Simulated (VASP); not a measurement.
# Band structure of TlBiS₂, by element

TlBiS₂ in the trigonal space group R3̄m; a = 4.104 Å and c = 21.872 Å. A TB-mBJ calculation with spin–orbit coupling by VASP (a plane-wave cutoff of 350 eV and 6 × 6 × 6 k-points). The size of the dots shows how much of each state lies on each element, as shares of the weight projected on atoms.

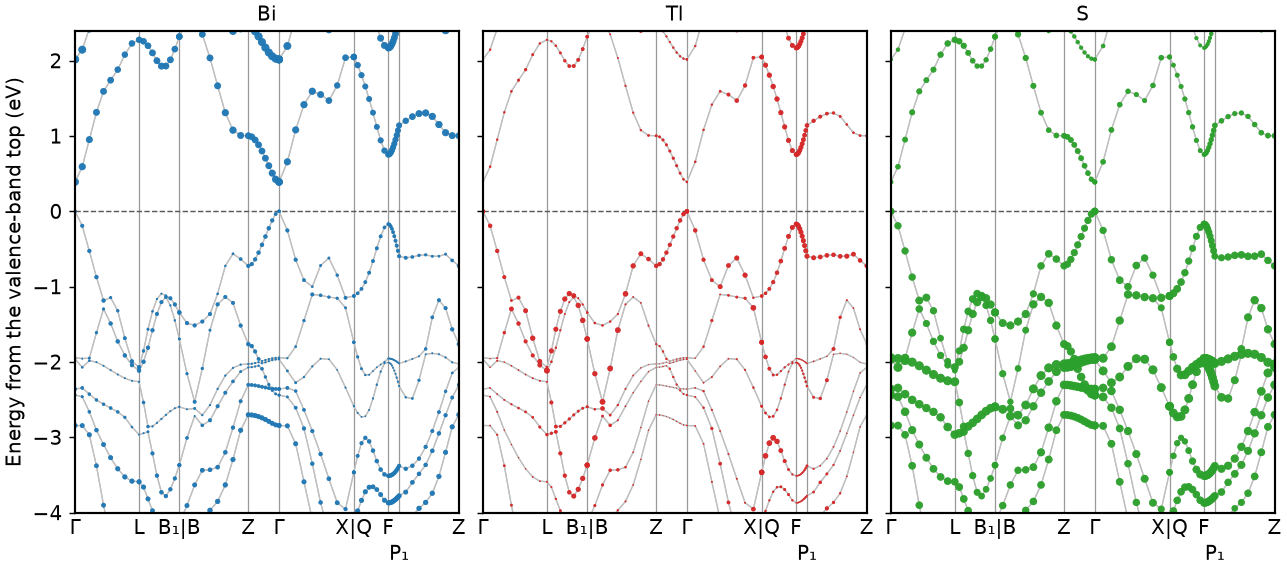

At the valence-band top, at Γ, 62 % of the weight lies on S, 24 % on Tl and 14 % on Bi. At the conduction-band bottom, at Γ, 65 % of the weight lies on Bi, 29 % on S and 6 % on Tl. Both band edges lie at Γ on this path. The gap is 0.39 eV and direct on this path, to within 0.01 eV.

Cost of the run (VASP, SCF and bands, TB-mBJ, spin-orbit, TlBiS2, 4 atoms, k-mesh 6×6×6, cutoff 350 eV): 4.5 min of wall time on 8 MPI ranks of Intel Xeon 6975P-C (Granite Rapids), shared host.
